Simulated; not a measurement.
# Capture of an electron: Bi_O in SiO₂

Bi on an O site (Bi_O) in SiO₂ (P3₁21), in a supercell of 72 atoms. It takes up an electron and goes from charge 0 to −1, without light: the energy goes into the lattice (PBE curves).

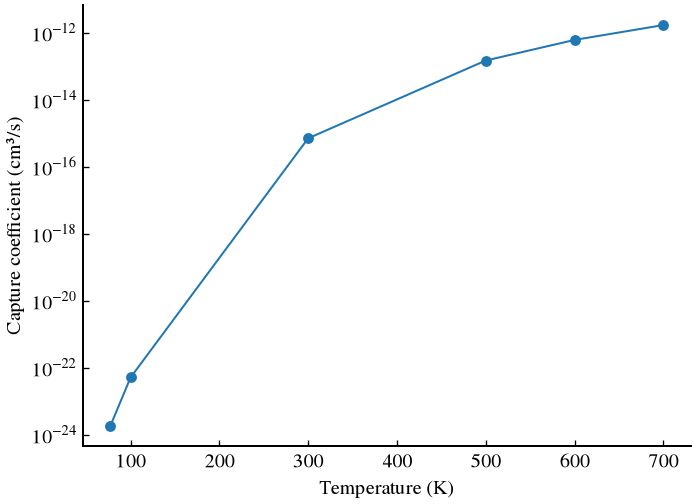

At 300 K the coefficient is 7.0 × 10⁻¹⁶ cm³/s. With 1 × 10¹⁵ such defects per cm³ a free electron would last about 1.4 s if nothing else caught it; capture with light isn't counted. From 77 to 700 K it changes by a factor of 9.6 × 10¹¹, upwards, as is usual for capture by vibrations. Only one effective coordinate of the defect is counted, no long-range polar vibration of the host. In PBE each capture sets 1.39 eV free, which goes into vibrations; as the gap is too small there, the true figure may well be larger. Such rates depend exponentially on the curves, so errors of a power of ten or more are common, and a semilocal functional misplaces the level.

Values given without a source come from calculations.

Wall times in the study that this comes from, which may hold more runs than are used here, all on 4 threads of Arm Neoverse V2, shared host:

| run | level | formula | atoms | charge | k-mesh | cutoff | runs | wall time |
| --- | --- | --- | --- | --- | --- | --- | --- | --- |
| relaxation of atoms | PBE | Si24BiO47 | 72 | -1 | 1×1×1 | 420 eV | 1 | 2 min |
| relaxation of atoms | PBE, spin-polarised | Si24BiO47 | 72 | 0 | 1×1×1 | 420 eV | 1 | 3.9 min |
| relaxation of atoms | PBE | SiO2 | 18 | 0 | 2×2×1 | 420 eV | 1 | 1.2 s |
| SCF, from a saved state | PBE | Si24BiO47 | 72 | -1 | 1×1×1 | 420 eV | 6 | 3.8 to 8.1 s each |
| SCF, from a saved state | PBE, spin-polarised | Si24BiO47 | 72 | 0 | 1×1×1 | 420 eV | 6 | 7.3 to 17 s each |
| SCF and fields at the nuclei, from a saved state | PBE, spin-polarised | Si24BiO47 | 72 | 0 | 1×1×1 | 420 eV | 1 | 16 s |
| SCF | PBE | SiO2 | 18 | 0 | 2×2×1 | 420 eV | 1 | 0.87 s |
| SCF and bands | PBE | SiO2 | 9 | 0 | 7×7×5 | 420 eV | 2 | 12 to 14 s each |
| SCF | PBE, spin-polarised | Si24BiO47 | 72 | 0 | 1×1×1 | 820 eV | 1 | 1.7 min |
| SCF, from a saved state | PBE, spin-polarised | Si24BiO47 | 72 | 0 | 1×1×1 | 820 eV | 4 | 82 to 89 s each |
| SCF and states at listed k-points, from a saved state | PBE | SiO2 | 9 | 0 | 7×7×5 | 420 eV | 1 | 2.5 s |
| capture-carriers (post-processing) | PBE | Si24BiO47 | 72 | -1 | – | – | 1 | 0.2 s |

Each time is that of one step. Some steps read the files of earlier runs, which need not all be listed here.
